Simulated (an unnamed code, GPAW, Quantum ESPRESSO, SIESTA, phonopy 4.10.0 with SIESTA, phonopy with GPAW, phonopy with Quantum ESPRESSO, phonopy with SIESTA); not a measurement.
Consider FeO (Wuestite), space group Fm-3m.

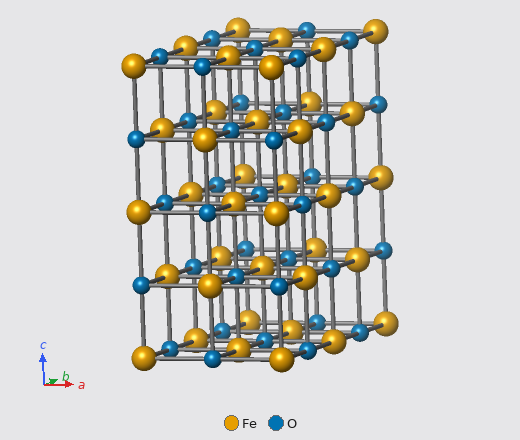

The structure (iron orange, oxygen blue). 1×2×2 conventional cells are drawn. Some periodic images of atoms are drawn too.

```
Fe O
1.0
     0.00000    2.15827    2.15827
     2.15827    0.00000    2.15827
     2.15827    2.15827    0.00000
Fe O
1 1
Direct
  0.00000 0.00000 0.00000
  0.50000 0.50000 0.50000
```

Level of theory: DFT PBE, numerical atomic orbitals (DZP), PseudoDojo norm-conserving pseudopotentials converted to PSML, collinear spin, in phonopy 4.10.0 with SIESTA 5.4.2. Run with grid guard on, DZP basis, cutoff 800 Ry, orbital energy shift 0.005 Ry, smearing width 0.1 eV, 16×16×16 k-mesh, own relaxed cell on, 1×1×1 supercell, displacement 0.02 Å, n displaced cells 2, starting moments 4.17 0.38 μB.

No LO-TO term; unit eigenvectors of the mass-weighted matrix.

The database entry behind the starting cell differs from later determinations by our own check (inexact against later determinations), so it need not match the best structure at ambient conditions.

Question: What does the calculation give for the vibrational modes at Γ?

2 atoms give 6 modes, of which three are translations at zero and 3 are optical. In the optical mode the centre of mass rests, so O takes the share M(Fe)/(M(O) + M(Fe)) = 78 % of the kinetic energy. The highest mode in this list at Γ lies at 284.5 cm⁻¹.

The modes at Γ (shares of kinetic energy by element, %):

```csv
mode,frequency (cm⁻¹),Fe %,O %
1,0.0,78,22
2,0.0,78,22
3,0.0,78,22
4,284.5,22,78
5,284.5,22,78
6,284.5,22,78
```

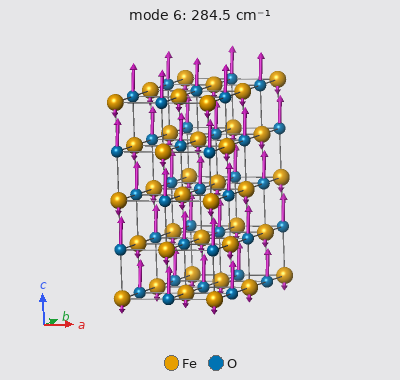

Displacement patterns of mode 6 at Γ; arrows are exaggerated. 1×2×2 conventional cells are drawn.

Cost of the run (SIESTA, forces on displaced supercells, PBE, spin-polarised, FeO, 2 atoms, k-mesh 16×16×16, basis DZP, supercell 1×1×1): 89 s of wall time on 4 threads of Arm Neoverse V2, shared host.

[Host names and launcher messages were left out of these logs when they were recorded.]

[Logs are printed without paths, hosts, clocks, repeated set-up lines and the standing remarks that a program may print on its own settings, such as how far it seeks lower states.]

[Hosts, paths, dates, database ids (printed as entryN), source tags and the programs' standing remarks are cut or masked in the printed files.]

[This study's Quantum ESPRESSO runs used version 7.5.]
